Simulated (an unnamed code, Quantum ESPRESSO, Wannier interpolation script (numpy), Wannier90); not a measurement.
# Zr: intrinsic spin Hall effect, part 3 of 3

How well does Zr turn a charge current into a spin current?

Quantum ESPRESSO and Wannier90; PBE, plane waves, spinors with spin–orbit coupling; Wannier interpolation.

So far. Step 9 (Berry-phase sums): The model follows the run's bands within 1.5 eV of the Fermi energy to 26 meV r.m.s. and 98 meV at worst, inside the 50 and 400 meV that were set as limits. Step 9 (Berry-phase sums): On the meshes from coarse to fine the spin Hall component z:xy at 100 K reads -283, -267 and -271 (hbar/e) S/cm. The last step changes it by about 1 %, so at the Fermi energy the sum has settled for this model.

### Step 10. Spin Hall conductivity by postw90

Level of this step: PBE plane-wave DFT on spinors with spin-orbit coupling, PseudoDojo norm-conserving fully relativistic potentials; Wannier interpolation, rigid bands, intrinsic parts (Wannier90).

postw90 gives one component by its own formula, as a check of size and sign.

The input, w.win:

```
(the same file with)
berry = true
berry_task = shc
shc_method = qiao
berry_kmesh = 15 15 9
shc_alpha = 1
shc_beta = 2
shc_gamma = 3
kubo_adpt_smr = false
kubo_smr_fixed_en_width = 0.1
fermi_energy_min = 13.1636
fermi_energy_max = 15.1636
fermi_energy_step = 0.1
```

Run with:

```bash
$ OMP_NUM_THREADS=1 mpirun -n 2 postw90.x w > shc.out
```

What it wrote:

```text
[excerpt: banners, tables of k-points and intermediate centres left out]
                                    SYSTEM
                                    ------
                              Lattice Vectors (Ang)
                    a_1     3.232000   0.000000   0.000000
                    a_2    -1.616000   2.798994   0.000000
                    a_3     0.000000   0.000000   5.147000
                   Unit Cell Volume:      46.56156  (Ang^3)
                        Reciprocal-Space Vectors (Ang^-1)
                    b_1     1.944055   1.122401  -0.000000
                    b_2     0.000000   2.244801   0.000000
                    b_3     0.000000  -0.000000   1.220747
 *----------------------------------------------------------------------------*
 |   Site       Fractional Coordinate          Cartesian Coordinate (Ang)     |
 +----------------------------------------------------------------------------+
 | zr   1   0.33333   0.66667   0.25000   |   -0.00000   1.86600   1.28675    |
 | zr   2   0.66667   0.33333   0.75000   |    1.61600   0.93300   3.86025    |
 *----------------------------------------------------------------------------*
 *-------------------------------- POSTW90 -----------------------------------*
 |  Number of Wannier Functions               :                36             |
 |  Number of electrons per state             :                 1             |
 |  Scissor shift applied to conduction bands :             0.000             |
 |  Number of valence bands                   :       not defined             |
 |  Fermi energy     :      21 steps from   13.164 to   15.164 eV             |
 |  Output verbosity (1=low, 5=high)          :                 1             |
 |  Timing Level (1=low, 5=high)              :                 1             |
[... cut ...]
 +----------------------------------------------------------------------------+
 | Completeness relation is fully satisfied [Eq. (B1), PRB 56, 12847 (1997)]  |
 +----------------------------------------------------------------------------+
 |                  b_k Vectors (Ang^-1) and Weights (Ang^2)                  |
 |                  ----------------------------------------                  |
 |            No.         b_k(x)      b_k(y)      b_k(z)        w_b           |
 |            ---        --------------------------------     --------        |
 +----------------------------------------------------------------------------+
 |                           b_k Directions (Ang^-1)                          |
 |                           -----------------------                          |
 |            No.           x           y           z                         |
 |            ---        --------------------------------                     |
 +----------------------------------------------------------------------------+
 Reading restart information from file w.chk :
 written on   at 19:46:50 ... done
 Reading overlaps from w.mmn in get_AA_R
 Reading spin matrices from w.spn in get_SS_R : Created
 Reading spin matrices from w.spn in get_SHC_R : Created
 Reading overlaps from w.mmn in get_SHC_R
 Properties calculated in module  b e r r y
   * Spin Hall Conductivity
     Qiao's SHC (Phys.Rev.B 98.214402)
     Fermi energy scan
 Calculation started
   k-points       wall      diff
 Interpolation grid: 15 15 9
 Using fixed smearing
       fixed smearing width    0.100 eV
 Output data files related to Spin Hall conductivity:
   * w-shc-fermiscan.dat
 All done: postw90 exiting
```

T = 0 K, mesh [15, 15, 9]. The spin Hall conductivity, z:xy by shift of the Fermi energy, zero at the Fermi energy typed for the model:

```csv
shift of the Fermi energy (eV),"spin Hall conductivity, z:xy ((hbar/e) S/cm)"
-1.000,60.2
-0.900,-15
-0.800,59.8
-0.700,27.3
-0.600,16.3
-0.500,-14
-0.400,-30.4
-0.300,-64.6
-0.200,-73.1
-0.100,-251
0.000,-136
0.100,-99.4
0.200,331
0.300,38.8
0.400,-15.4
0.500,-104
0.600,-257
0.700,-388
0.800,-283
0.900,-413
1.000,-211
```

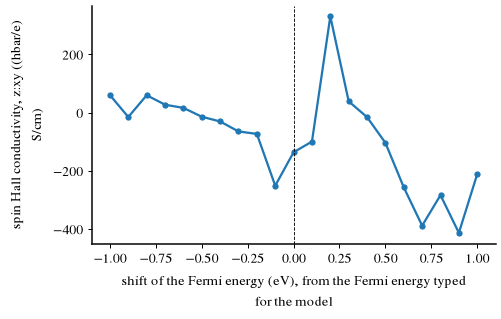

Spin Hall conductivity, z:xy, plotted against shift of the Fermi energy.

The scan is centred on the Fermi energy typed for the model. At zero temperature and on this coarse mesh it is a rough check: at zero shift it gives -136, and the dense sum at 100 K gave -271 for this component. The two also damp close pairs of states differently (0.1 and 0.02 eV), which matters where spin–orbit splittings are that small.

### Step 11. A check by hand

The volume an atom is 23.28 Å³, and its cube root, d = 2.86 Å, serves as a length scale. One conductance quantum over that length gives (e²/h)/d = 3.874×10⁻⁵ S / 2.86×10⁻⁸ cm = 1355 S/cm. The computed -271 (ħ/e) × S/cm is -0.20 of that. For a sample with a resistivity of 50 μΩ cm (σ = 2×10⁴ S/cm, a value assumed for the example) the spin Hall angle, θ = (2e/ħ) σ_s/σ, would be 2 × -271/20000 = -2.7 %; authors who leave out the factor 2 quote half of that.

### Step 12. Outcome

```yaml
spin_hall_conductivity_z_xy_spin_current_field_at_100_k: -271 (hbar/e) S/cm
wannier_functions: 36, miss along the path 26 meV r.m.s. near the Fermi energy
```

In words: The spin Hall conductivity z:xy is -271 (hbar/e) S/cm. Within ±1.0 eV this spin Hall component is largest in size, about -603, with the Fermi energy shifted by 0.80 eV, and it changes sign in that range; away from zero shift the mesh wasn't checked. Along the transition series the intrinsic spin Hall conductivity tends to be negative up to about seven s and d electrons an atom and positive beyond, following the sign of L·S. This crystal has 4, and its sign follows the trend. Only the intrinsic part is computed; wherever there are carriers, scattering adds side-jump and skew parts of either sign.

[Logs and program files are shortened in this print: banners, set-up blocks, solver, clock and traceback lines can be left out without a mark of their own.]

[Logs are printed without paths, hosts, clocks, repeated set-up lines and the standing remarks that a program may print on its own settings, such as how far it seeks lower states.]

[Hosts, paths, dates, database ids (printed as entryN), source tags and the programs' standing remarks are cut or masked in the printed files.]

[Where a cell is said to come from a database of computed structures, the database is the Materials Project.]

[Lattice constants of own cells that a recipe calls measured were typed without a cited source.]

[This study's Quantum ESPRESSO runs used version 7.5.]
